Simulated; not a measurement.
## Charge state +2 of V_S-H in ZnS (F-43m)

Aim: the structure, spin and electronic states of V_S-H in ZnS (F-43m) with charge +2. The model is a cell of 54 host atoms with 1 S taken out and 1 H put in.

Main program and level: unnamed code; plane-wave PAW DFT, r2SCAN; relaxation and single points of a defect supercell at fixed charge in a uniform background.

### Step 1. The structure

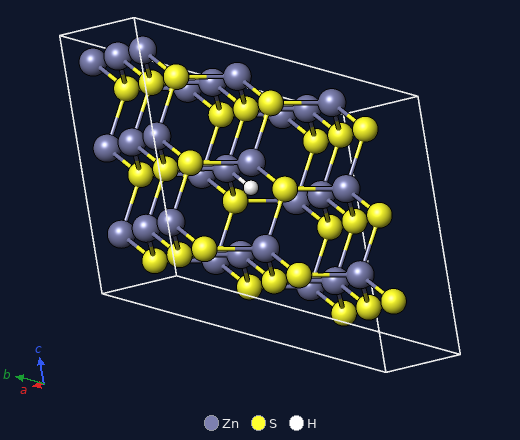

Start, viewed from a free direction; zinc blue, sulfur yellow, hydrogen white.

The cell holds 54 atoms: 27 Zn, 26 S and 1 H. Its edges and angles: a = 11.435 Å, b = 11.435 Å, c = 11.435 Å, α = 60.0°, β = 60.0°, γ = 60.0°. It derives from ZnS (space group F-43m). Nearest the centre at fractional (0.250, 0.583, 0.583): H54 at 0.63 Å, Zn34 at 2.33 Å, Zn16 at 2.33 Å, Zn32 at 2.33 Å, Zn28 at 2.33 Å, S15 at 3.81 Å, S11 at 3.81 Å, S51 at 3.81 Å. The cell carries charge +2.

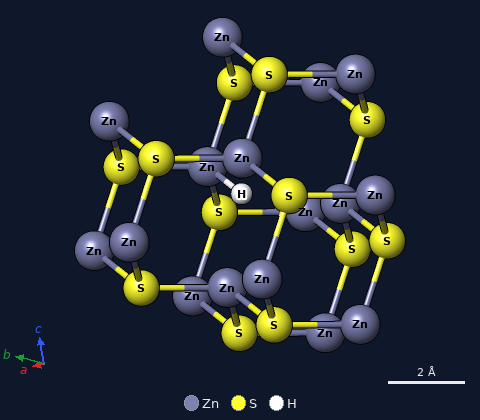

The atoms within 5 Å of the centre.

Structure file:

```xyz
54
Lattice="0.0000 8.0855 8.0855 8.0855 0.0000 8.0855 8.0855 8.0855 0.0000" Properties=species:S:1:pos:R:3 pbc="T T T"
Zn    0.0000    0.0000    0.0000
S     4.0427    4.0427    4.0427
Zn    2.6952    2.6952    0.0000
S     6.7379    6.7379    4.0427
Zn    5.3903    5.3903    0.0000
S     9.4331    9.4331    4.0427
Zn    2.6952    0.0000    2.6952
S     6.7379    4.0427    6.7379
Zn    5.3903    2.6952    2.6952
Zn    8.0855    5.3903    2.6952
S    12.1282    9.4331    6.7379
Zn    5.3903    0.0000    5.3903
S     9.4331    4.0427    9.4331
Zn    8.0855    2.6952    5.3903
S    12.1282    6.7379    9.4331
Zn   10.7806    5.3903    5.3903
S    14.8234    9.4331    9.4331
Zn    0.0000    2.6952    2.6952
S     4.0427    6.7379    6.7379
Zn    2.6952    5.3903    2.6952
S     6.7379    9.4331    6.7379
Zn    5.3903    8.0855    2.6952
S     9.4331   12.1282    6.7379
Zn    2.6952    2.6952    5.3903
S     6.7379    6.7379    9.4331
Zn    5.3903    5.3903    5.3903
S     9.4331    9.4331    9.4331
Zn    8.0855    8.0855    5.3903
S    12.1282   12.1282    9.4331
Zn    5.3903    2.6952    8.0855
S     9.4331    6.7379   12.1282
Zn    8.0855    5.3903    8.0855
S    12.1282    9.4331   12.1282
Zn   10.7806    8.0855    8.0855
S    14.8234   12.1282   12.1282
Zn    0.0000    5.3903    5.3903
S     4.0427    9.4331    9.4331
Zn    2.6952    8.0855    5.3903
S     6.7379   12.1282    9.4331
Zn    5.3903   10.7806    5.3903
S     9.4331   14.8234    9.4331
Zn    2.6952    5.3903    8.0855
S     6.7379    9.4331   12.1282
Zn    5.3903    8.0855    8.0855
S     9.4331   12.1282   12.1282
Zn    8.0855   10.7806    8.0855
S    12.1282   14.8234   12.1282
Zn    5.3903    5.3903   10.7806
S     9.4331    9.4331   14.8234
Zn    8.0855    8.0855   10.7806
S    12.1282   12.1282   14.8234
Zn   10.7806   10.7806   10.7806
S    14.8234   14.8234   14.8234
H     9.7986    7.1034    7.1034
```

Screening for the image-charge correction: ε∞ = 6.09, ε0 = 9.21, computed on the host (DFPT, PBEsol, on the r2SCAN cell), and a cell off the functional's own equilibrium shifts the ionic part.

The cell's shortest repeat is 11.4 Å.

The total moment is held at 1 μB.

### Step 2. Relaxation, r2SCAN

Each atom starts 0.05 Å or so off its site in a random direction: a symmetric start keeps its symmetry, and would miss off-centre moves and Jahn–Teller distortions. Forces are taken at one point at (¼, ¼, ¼). The cell holds 2 electrons fewer than the neutral one, with a uniform background that keeps it neutral on the whole. The electron count is odd, so at least one spin is unpaired; this run locks the moment at 1 μB.

The input, qp2_M1.relax/input.yaml:

```yaml
crystal:
  lattice:
    - [0.0, 2.69516123, 2.69516123]
    - [2.69516123, 0.0, 2.69516123]
    - [2.69516123, 2.69516123, 0.0]
  atoms:
    - { symbol: Zn, position: [0.0, 0.0, 0.0] }
    - { symbol: S, position: [0.75, 0.75, 0.75] }
  supercell: [3, 3, 3]
  defects:
    - { vacancy: 9 }
    - { interstitial: { symbol: H, position: [0.272605, 0.605938, 0.605938] } }
total_charge: 2
basis:
  ecutwfc: 500
  xc_grid: 2
hamiltonian:
  xc: r2scan
  pseudopotentials: { kind: paw, paw: { folder: soft_1 } }
kpoints:
  mp_grid: { grid: [1, 1, 1], shift: [0.25, 0.25, 0.25] }
magnetization:
  spin_polarized: true
  initial_magnetization: 1
  spin_locking: { lock_magnetization: hard }
scf:
  occupations: { method: fixed }
  max_iter: 100
output:
  forces: true
  charged_corrections:
    epsilon: 6.09
    static_epsilon: 9.21
    defect_position: [0.25, 0.583333, 0.583333]
relax:
  f_tol: 0.02
  max_steps: 80
  random_displacement: { amplitude: 0.05, seed: 9912 }
checkpoint:
  write: "../qp2_M1.relax.run"
  compress: false
  write_wavefunctions: true
  write_every: 100000
```

The run is started by

```console
dft run input.yaml --threads 4 --pin off --max-ram 15073MiB --backend cpu --events-out ev --progress --plain --runs-dir out
```

Numbers of over 12 decimals in the logs are rounded to 6 here.

Output:

```text
[... repeated set-up lines and file paths are left out, and long positions are rounded to six places ...]
Warning: This run holds its total moment fixed (magnetization.spin_locking.lock_magnetization: hard) and mixes its density by anderson or broyden (scf.mixing.algorithm, typed or taken by auto). [...]
Engine: dft, aarch64-unknown-linux-gnu
Pseudopotentials: kind: paw
Pseudopotential: Zn, paw, valence charge 12, recommended cutoff 500 eV (meta_gga), soft_1/Zn.paw
Pseudopotential: S, paw, valence charge 6, recommended cutoff 500 eV (meta_gga), soft_1/S.paw
Pseudopotential: H, paw, valence charge 1, recommended cutoff 500 eV (meta_gga), soft_1/H.paw
Functional definition: r2SCAN
  parameter k0 = 0.174
  parameter k1 = 0.065
  parameter a1 = 4.9479
  exchange = r2scan_x(k0 = k0, k1 = k1, a1 = a1)
  correlation = r2scan_c
Crystal: 54 atoms, lattice volume = 1057.178 Å³
Basis set: ecut = 500 eV, 26813 PW (Γ), exchange–correlation on 180×180×180 points (8 copies of the dense FFT grid, shifted against one another)
Bands: 294, of which v1, the nominal top of the filled ones, is band 240 counted from 1 (239 counted from 0)
Symmetry: 1 space group operations
k-points: 1
Non-local potential: Zn, projectors of the file, l = 0: 2, l = 1: 2, l = 2: 3, l = 3: 1
Non-local potential: S, projectors of the file, l = 0: 2, l = 1: 2, l = 2: 1
Non-local potential: H, projectors of the file, l = 0: 2, l = 1: 1
PAW form: soft (Blöchl's): semilocal exchange-correlation on the pseudo side does not see the compensation charge
PAW frozen core: Zn, regenerated for the run's functional (the file was generated under x = pbe(κ = 0.804, μ = 0.219515), c = pbe(β = 0.066725))
PAW frozen core: S, regenerated for the run's functional (the file was generated under x = pbe(κ = 0.804, μ = 0.219515), c = pbe(β = 0.066725))
PAW one-centre angular grid: Zn, 590 points (default); XC on 160 Gauss nodes
PAW one-centre angular grid: S, 302 points (default); XC on 160 Gauss nodes
PAW one-centre angular grid: H, 302 points (default); XC on 160 Gauss nodes
Initial density: superposition of atomic densities (chi_scale 0.1, normalization cell, long waves kept (reshape's long-wave potential 0.15 eV rms))
Starting moments: Σ|m| = 1 μB on 54 of 54 sites
Initial wavefunctions: pseudopotential atomic-orbital guess
Functional: x = r2scan, c = r2scan; τ floored in thin density (d = 2e-4 eV/Å³)
SCF iter   1: F=—  HF=-113424.072702 eV  |F-HF|=—  |Δ(HF+E_count)|=         —  Δρ=3.53e-2 (↑3.37e-2 ↓3.53e-2)  dr2=2.71e1  dr2_τ=8.98e-2  dr2_m=1.98e-2  M=1.000 μB ∫|m|=1.029 μB  β_m=1.20  ethr=3.10e-3  ⟨swp⟩=5.0  Hψ=2137  notcnv=0  defer=100
preconditioner: auto → Resta (q_TF=auto, 2.391 Å⁻¹)  ε∞=5.3  [insulator: Δε(μ)=0.006 eV  Ē_g=12.079 eV  n_scr=258 (ndim 8)  ℏωp=25.0 eV  f_vac=0.001  ε∞_Penn≈5.3]
spin=Collinear: Resta preconditioning applied to the charge; magnetization (m = ρ↑ − ρ↓) channel mixes plain (no charge-response kernel on spin).
SCF iter   2: F=—  HF=-113419.421499 eV  |F-HF|=—  |Δ(HF+E_count)|=    4.65e0  Δρ=1.85e-2 (↑1.85e-2 ↓1.81e-2)  dr2=8.97e0  dr2_τ=1.67e-2  dr2_m=1.01e-3  M=1.000 μB ∫|m|=1.174 μB  β_m=1.20  ethr=3.10e-3  ⟨swp⟩=2.0  Hψ=1073  notcnv=0  defer=103  κ⁻¹=1.0e0(r=1)
SCF iter   3: F=—  HF=-113418.701978 eV  |F-HF|=—  |Δ(HF+E_count)|=   7.20e-1  Δρ=6.14e-3 (↑6.05e-3 ↓6.14e-3)  dr2=1.53e0  dr2_τ=3.47e-3  dr2_m=1.34e-3  M=1.000 μB ∫|m|=1.219 μB  β_m=1.20  ethr=1.87e-3  ⟨swp⟩=3.0  Hψ=1073  notcnv=0  defer=103  κ⁻¹=1.6e-2(r=2)
SCF iter   4: F=—  HF=-113418.704739 eV  |F-HF|=—  |Δ(HF+E_count)|=   2.76e-3  Δρ=2.58e-3 (↑1.89e-3 ↓2.58e-3)  dr2=1.36e-1  dr2_τ=1.31e-3  dr2_m=3.34e-3  M=1.000 μB ∫|m|=1.178 μB  β_m=1.20  ethr=3.20e-4  ⟨swp⟩=3.0  Hψ=970  notcnv=0  defer=105  κ⁻¹=5.9e-3(r=3)
SCF iter   5: F=—  HF=-113418.773477 eV  |F-HF|=—  |Δ(HF+E_count)|=   6.87e-2  Δρ=2.03e-3 (↑2.02e-3 ↓2.03e-3)  dr2=9.09e-2  dr2_τ=4.01e-4  dr2_m=2.89e-4  M=1.000 μB ∫|m|=1.185 μB  β_m=1.20  ethr=2.85e-5  ⟨swp⟩=3.0  Hψ=970  notcnv=0  defer=105  κ⁻¹=9.0e-4(r=4)
SCF iter   6: F=—  HF=-113418.760165 eV  |F-HF|=—  |Δ(HF+E_count)|=   1.33e-2  Δρ=7.65e-4 (↑5.49e-4 ↓7.65e-4)  dr2=1.52e-2  dr2_τ=4.96e-5  dr2_m=3.55e-4  M=1.000 μB ∫|m|=1.201 μB  β_m=1.20  ethr=1.90e-5  ⟨swp⟩=3.0  Hψ=748  notcnv=0  defer=105  κ⁻¹=3.0e-4(r=5)
SCF iter   7: F=—  HF=-113418.757618 eV  |F-HF|=—  |Δ(HF+E_count)|=   2.55e-3  Δρ=6.26e-4 (↑4.18e-4 ↓6.26e-4)  dr2=9.52e-3  dr2_τ=1.81e-5  dr2_m=1.84e-4  M=1.000 μB ∫|m|=1.201 μB  β_m=1.20  ethr=3.17e-6  ⟨swp⟩=2.0  Hψ=951  notcnv=0  defer=105  κ⁻¹=7.5e-5(r=6)
SCF iter   8: F=—  HF=-113418.760178 eV  |F-HF|=—  |Δ(HF+E_count)|=   2.56e-3  Δρ=5.35e-4 (↑3.42e-4 ↓5.35e-4)  dr2=7.80e-3  dr2_τ=8.07e-6  dr2_m=1.19e-4  M=1.000 μB ∫|m|=1.197 μB  β_m=1.20  ethr=1.99e-6  ⟨swp⟩=2.0  Hψ=1070  notcnv=0  defer=105  κ⁻¹=1.2e-5(r=7)
SCF iter   9: F=—  HF=-113418.759728 eV  |F-HF|=—  |Δ(HF+E_count)|=   4.50e-4  Δρ=3.99e-4 (↑3.00e-4 ↓3.99e-4)  dr2=5.34e-3  dr2_τ=4.95e-6  dr2_m=3.82e-5  M=1.000 μB ∫|m|=1.199 μB  β_m=1.20  ethr=1.63e-6  ⟨swp⟩=2.0  Hψ=967  notcnv=0  defer=105  κ⁻¹=1.1e-5(r=8)
SCF iter  10: F=—  HF=-113418.758118 eV  |F-HF|=—  |Δ(HF+E_count)|=   1.61e-3  Δρ=3.17e-4 (↑1.48e-4 ↓3.17e-4)  dr2=9.23e-4  dr2_τ=1.05e-5  dr2_m=3.62e-4  M=1.000 μB ∫|m|=1.192 μB  β_m=1.20  ethr=1.11e-6  ⟨swp⟩=2.0  Hψ=960  notcnv=0  defer=105  κ⁻¹=1.2e-5(r=8)
SCF iter  11: F=—  HF=-113418.758690 eV  |F-HF|=—  |Δ(HF+E_count)|=   5.73e-4  Δρ=4.88e-4 (↑5.47e-5 ↓4.88e-4)  dr2=2.20e-3  dr2_τ=1.49e-5  dr2_m=6.21e-4  M=1.000 μB ∫|m|=1.200 μB  β_m=1.20  ethr=1.93e-7  ⟨swp⟩=2.0  Hψ=959  notcnv=0  defer=105  κ⁻¹=5.3e-5(r=8)
SCF iter  12: F=—  HF=-113418.759483 eV  |F-HF|=—  |Δ(HF+E_count)|=   7.92e-4  Δρ=4.80e-4 (↑5.76e-5 ↓4.80e-4)  dr2=2.26e-3  dr2_τ=1.39e-5  dr2_m=5.75e-4  M=1.000 μB ∫|m|=1.196 μB  β_m=1.20  ethr=1.93e-7  ⟨swp⟩=2.0  Hψ=967  notcnv=0  defer=105  κ⁻¹=2.2e-4(r=8)
SCF iter  13: F=—  HF=-113418.759921 eV  |F-HF|=—  |Δ(HF+E_count)|=   4.38e-4  Δρ=4.54e-4 (↑5.71e-5 ↓4.54e-4)  dr2=2.05e-3  dr2_τ=1.25e-5  dr2_m=5.14e-4  M=1.000 μB ∫|m|=1.193 μB  β_m=1.20  ethr=1.93e-7  ⟨swp⟩=2.0  Hψ=947  notcnv=0  defer=105  κ⁻¹=1.7e-5(r=8)
SCF iter  14: F=—  HF=-113418.760683 eV  |F-HF|=—  |Δ(HF+E_count)|=   7.63e-4  Δρ=3.91e-4 (↑5.85e-5 ↓3.91e-4)  dr2=1.53e-3  dr2_τ=9.19e-6  dr2_m=3.80e-4  M=1.000 μB ∫|m|=1.189 μB  β_m=1.20  ethr=1.93e-7  ⟨swp⟩=2.5  Hψ=968  notcnv=0  defer=105  κ⁻¹=1.6e-4(r=8)
[...]
SCF iter   6: F=—  HF=-113419.886528 eV  |F-HF|=—  |Δ(HF+E_count)|=   6.98e-4  Δρ=7.85e-5 (↑1.55e-5 ↓7.85e-5)  dr2=4.75e-5  dr2_τ=3.21e-7  dr2_m=1.62e-5  M=1.000 μB ∫|m|=1.195 μB  β_m=1.20  ethr=9.52e-9  ⟨swp⟩=2.0  Hψ=968  notcnv=0  defer=99  κ⁻¹=9.4e-4(r=5)
SCF iter   7: F=—  HF=-113419.886566 eV  |F-HF|=—  |Δ(HF+E_count)|=   3.83e-5  Δρ=4.98e-5 (↑1.27e-5 ↓4.98e-5)  dr2=2.39e-5  dr2_τ=1.35e-7  dr2_m=6.05e-6  M=1.000 μB ∫|m|=1.195 μB  β_m=1.20  ethr=9.52e-9  ⟨swp⟩=2.0  Hψ=968  notcnv=0  defer=99  κ⁻¹=4.4e-4(r=6)
SCF iter   8: F=—  HF=-113419.886586 eV  |F-HF|=—  |Δ(HF+E_count)|=   1.97e-5  Δρ=1.45e-5 (↑8.88e-6 ↓1.45e-5)  dr2=6.26e-6  dr2_τ=1.57e-8  dr2_m=3.06e-7  M=1.000 μB ∫|m|=1.194 μB  β_m=1.20  ethr=5.00e-9  ⟨swp⟩=2.5  Hψ=1208  notcnv=0  defer=99  κ⁻¹=1.1e-4(r=7)
SCF iter   9: F=—  HF=-113419.886587 eV  |F-HF|=—  |Δ(HF+E_count)|=   1.20e-6  Δρ=6.15e-6 (↑6.15e-6 ↓5.16e-6)  dr2=1.67e-6  dr2_τ=4.32e-9  dr2_m=5.80e-8  M=1.000 μB ∫|m|=1.194 μB  β_m=1.20  ethr=1.31e-9  ⟨swp⟩=2.0  Hψ=968  notcnv=0  defer=99  κ⁻¹=7.0e-5(r=8)
SCF iter  10: F=—  HF=-113419.886587 eV  |F-HF|=—  |Δ(HF+E_count)|=   3.54e-7  Δρ=3.54e-6 (↑2.80e-6 ↓3.54e-6)  dr2=5.03e-7  dr2_τ=1.24e-9  dr2_m=1.86e-8  M=1.000 μB ∫|m|=1.194 μB  β_m=1.20  ethr=3.49e-10  ⟨swp⟩=2.0  Hψ=638  notcnv=0  defer=99  κ⁻¹=1.0e-4(r=8)
SCF iter  11: F=—  HF=-113419.886587 eV  |F-HF|=—  |Δ(HF+E_count)|=   9.62e-8  Δρ=1.38e-6 (↑1.12e-6 ↓1.38e-6)  dr2=6.58e-8  dr2_τ=5.34e-10  dr2_m=3.76e-9  M=1.000 μB ∫|m|=1.194 μB  β_m=1.20  ethr=2.09e-11  ⟨swp⟩=2.0  Hψ=2043  notcnv=0  κ⁻¹=4.4e-5(r=8)
SCF iter  12: F=-113419.886587 eV  HF=-113419.886587 eV  |F-HF|=9.71e-9  |Δ(HF+E_count)|=   2.96e-8  Δρ=7.01e-7 (↑6.74e-7 ↓7.01e-7)  dr2=2.32e-8  dr2_τ=8.56e-11  dr2_m=1.66e-10  M=1.000 μB ∫|m|=1.194 μB  ethr=1.37e-11  ⟨swp⟩=3.0  Hψ=1554  notcnv=0
SCF 15 converged in 12 iterations: F = -113419.886587 eV  dr2 = 2.32e-8
relax step  15: F+E_penalty+E_count = -113419.88658732 eV  Δ(F+E_penalty+E_count) = -1.015e-3 eV  max|allowed force component| = 9.296e-3 eV/Å  Δτ_max = 0.0058 Å  (12 SCF iters, accepted)
NSCF: frozen V_eff on 1 k-points
the band table was solved once a step of the walk had ended and its energy, with any forces and stress, was formed, with the checks that follow a solve (2558 applications of the Hamiltonian). They found nothing against the state; [...]
iter 1 solved again at ethr=4.84e-12 eV; its pass at ethr=3.10e-3 eV (dr2=2.32e-8 eV) is discarded
SCF iter   1: F=—  HF=-113419.886587 eV  |F-HF|=—  |Δ(HF+E_count)|=         —  Δρ=7.01e-7 (↑6.73e-7 ↓7.01e-7)  dr2=2.31e-8  dr2_τ=8.50e-11  dr2_m=1.70e-10  M=1.000 μB ∫|m|=1.194 μB  β_m=1.20  ethr=4.84e-12  ⟨swp⟩=2.0  Hψ=2115  notcnv=0
SCF iter   2: F=-113419.886587 eV  HF=-113419.886587 eV  |F-HF|=6.33e-9  |Δ(HF+E_count)|=   7.57e-9  Δρ=5.25e-7 (↑5.09e-7 ↓5.25e-7)  dr2=1.38e-8  dr2_τ=3.84e-11  dr2_m=1.30e-11  M=1.000 μB ∫|m|=1.194 μB  ethr=4.83e-12  ⟨swp⟩=2.5  Hψ=1076  notcnv=0
SCF 16 converged in 2 iterations: F = -113419.886587 eV  dr2 = 1.38e-8
NSCF: frozen V_eff on 1 k-points
the band table was solved once a step of the walk had ended and its energy, with any forces and stress, was formed, with the checks that follow a solve (1809 applications of the Hamiltonian). They found nothing against the state; [...]
SCF converged after 2 iterations
Stability not checked: this state was not tested for a lower state beside it, because the mixer in use, unlike msr1, does not test its closes by its own steps (another_mixer; see scf.mixing.algorithm and scf.lower_state_search)
Magnetization: 1.0000 μB (240.0000 up, 239.0000 down)
Absolute magnetization: 1.1998 μB (∫|ρ↑−ρ↓|, with the PAW one-centre terms)
Spin contamination: 0.0009 ħ² per cell (⟨S²⟩ above its minimum at these occupations)
Per-site moments (μB) at R_I (Å): [(0.00634415, 0.955435), (0.031901, 0.955240), (0.00306655, 0.953497), [... 51 left out ...]
Free energy (F): -113419.886587 eV
Harris-Foulkes:  -113419.886587 eV  (|F-HF|=6.33e-9)
Internal energy: -113419.886587 eV  (E = F + TS)
E sigma→0 (E₀):  -113419.886587 eV
Fermi energy:    5.314719 (↑ 5.296792, ↓ 5.314719) eV
--- Per-component energies (eV) ---
  E_band       = -133.869437
  E_kinetic    = 6682.125751
  E_local      = -61745.152498  (includes V_loc(G=0)·N_el)
  E_nonlocal   = 23194.183035
  E_hartree    = 23637.027939
  E_xc         = -4059.748411
  E_vxc        = -3685.588520  (∫ρ·V_xc dr)
  E_paw        = -67776.953285  (= ΣΔE_a)
  E_vpaw       = -12032.400125  (= ΣTr[D̂ρ^β])
  E_aug_tail   = 0.001839  (compensation charges beyond the density's cutoff)
  E_vtau       = 178.906005  (kinetic-family band-sum trace: ∫τ·v_τ [+ j·A + Jᵃ·Aᵃ] dr)
  E_ewald      = -33343.586367
  E_core_change = -7.784590  (= ΣΔE_core)
  E_smearing   = -0.000000  (= −TS)
  E_closure    = -0.000000  (closes the sum)
  E_deformation_potential = 23.451658  (in the stress; not in F)
  Σ components = -113419.886587   (vs F -113419.886587, Δ=0.00e0)
--- Forces (eV/Å), atoms counted from 1 ---
  atom   1  Zn     0.00414444    -0.00661079     0.00182868
  atom   2  S     -0.00069090     0.00773922    -0.00206347
  [... 8 atoms left out ...]
  atom  11  S     -0.00072886     0.00929760    -0.00408427
  [... 3 atoms left out ...]
  atom  15  S      0.00128669     0.00345146     0.00056240
  atom  16  Zn    -0.00338116     0.00019637     0.00053950
  [... 10 atoms left out ...]
  atom  27  S      0.00110793     0.00675062    -0.00291744
  atom  28  Zn    -0.00019714    -0.00204045     0.00100062
  [... 3 atoms left out ...]
  atom  32  Zn     0.00031455     0.00012527     0.00113996
  [... 1 atom left out ...]
  atom  34  Zn    -0.00306871    -0.00485311     0.00113500
  [... 12 atoms left out ...]
  atom  47  S      0.00062023     0.00164744    -0.00501216
  [... 3 atoms left out ...]
  atom  51  S      0.00106809    -0.00040621     0.00048898
  [... 2 atoms left out ...]
  atom  54  H      0.00055170     0.00182691    -0.00000058
  max |Σ_I F_I| component: 1.85e-3 eV/Å
--- Charged-cell corrections in eV (Makov–Payne, q = +2.000 e, ε = 9.210) ---
  F (periodic)     = -113419.886587  (uncorrected; the corrections below are reported, never added to it)
  E_corr1          = +0.886569  (monopole, q²α_M/2εL)
  F Makov-Payne    = -113419.000019  (F + E_corr1; no measured alignment; for a localised charge, not one spread in a band: unchecked)
  no potential alignment in this run, which stands beside a crystal: run the host's input off dft write-host-input, and read the two finished runs by dft place-levels (neither reads a slab, a wire or a sheet, whose cell leaves a vacuum)
--- Band table (eV) ---
  k-point 0 ↑: bands = ["-8.2522", "-7.8832", "-7.7560", "-7.7051", [... 286 left out ...] "12.5646", "12.7449", "12.7968", "12.8176"]
  k-point 0 ↓: bands = ["-8.2165", "-7.8451", "-7.7234", "-7.6718", [... 286 left out ...] "12.5787", "12.7579", "12.8082", "12.8292"]
--- Relaxed structure (15 steps of the walk, 13 accepted, 0 SCFs on fresh bases) ---
  F+E_penalty+E_count = -113419.88658732 eV   max|allowed force component| = 9.296e-3 eV/Å
  atoms:
    - { symbol: Zn, position: [-0.000729, 0.000341, 0.000873] }
    - { symbol: S, position: [0.249108, 0.250967, 0.250807] }
    [... 8 atoms left out ...]
    - { symbol: S, position: [0.246896, 0.583657, 0.916613] }
    [... 3 atoms left out ...]
    - { symbol: S, position: [0.247015, 0.916689, 0.583452] }
    - { symbol: Zn, position: [0.020402, 0.668387, 0.668260] }
    [... 10 atoms left out ...]
    - { symbol: S, position: [0.569858, 0.587240, 0.587607] }
    - { symbol: Zn, position: [0.351919, 0.280944, 0.682967] }
    [... 3 atoms left out ...]
    - { symbol: Zn, position: [0.351610, 0.682921, 0.281296] }
    [... 1 atom left out ...]
    - { symbol: Zn, position: [0.311586, 0.667336, 0.667633] }
    [... 12 atoms left out ...]
    - { symbol: S, position: [0.920908, 0.583889, 0.917199] }
    [... 3 atoms left out ...]
    - { symbol: S, position: [0.920806, 0.917297, 0.583791] }
    [... 2 atoms left out ...]
    - { symbol: H, position: [0.208172, 0.625651, 0.625120] }
```

Elapsed: 23 min, on 4 threads of Arm Neoverse V2, shared host; peak memory 4.9 GiB; 1.5 h of CPU time.

[end of part 1 of 2]

[Logs are printed without paths, hosts, clocks, repeated set-up lines and the standing remarks that a program may print on its own settings, such as how far it seeks lower states.]

[Hosts, paths, dates, database ids (printed as entryN), source tags and the programs' standing remarks are cut or masked in the printed files.]

[A defect's name tells the site on which it was built; relaxed atoms can leave that site.]

[For some hosts the program warned that the k-mesh of the response run may be too coarse for force constants and the static dielectric constant; such warnings are not shown here.]
